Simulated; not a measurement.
# TaSe₂: density of states by element and shell

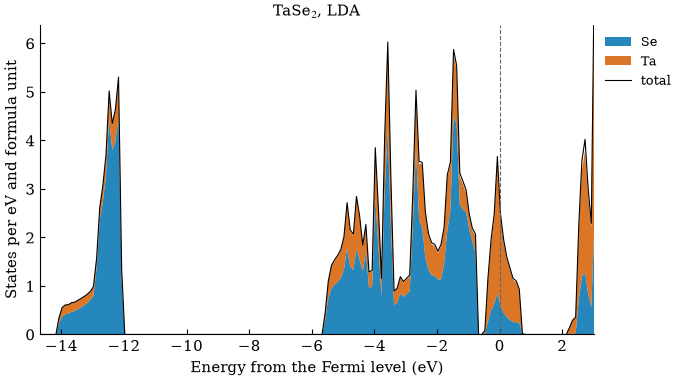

TaSe₂, orthorhombic, space group Fmm2 (No. 42); a = 3.421 Å, b = 24.341 Å and c = 5.970 Å. An LDA calculation by the program (a plane-wave cutoff of 420 eV and 10 × 10 × 10 k-points); the density of states was taken on 14 × 14 × 14 k-points. Zero is the Fermi level.

At the Fermi level lie 2.9 states per eV and formula unit, mainly Ta 5d (73 %) with Se 4p (23 %). The Fermi level lies at a peak of the curve, which within 1.5 eV falls to 0 below and 0 above. The tallest filled peak in the plot stands near −3.6 eV and is mainly Se 4p (65 %) with Ta 5d (24 %).

The run has no spin–orbit coupling, which matters for Ta. TaSe₂ normally takes another structure (P6₃/mmc).

The run (SCF, fields at the nuclei and DOS, LDA, TaSe2, 3 atoms, k-mesh 10×10×10, cutoff 420 eV, dense mesh 14×14×14) took 16 s on 4 threads of AMD EPYC 9B45 (Zen 5), shared host.
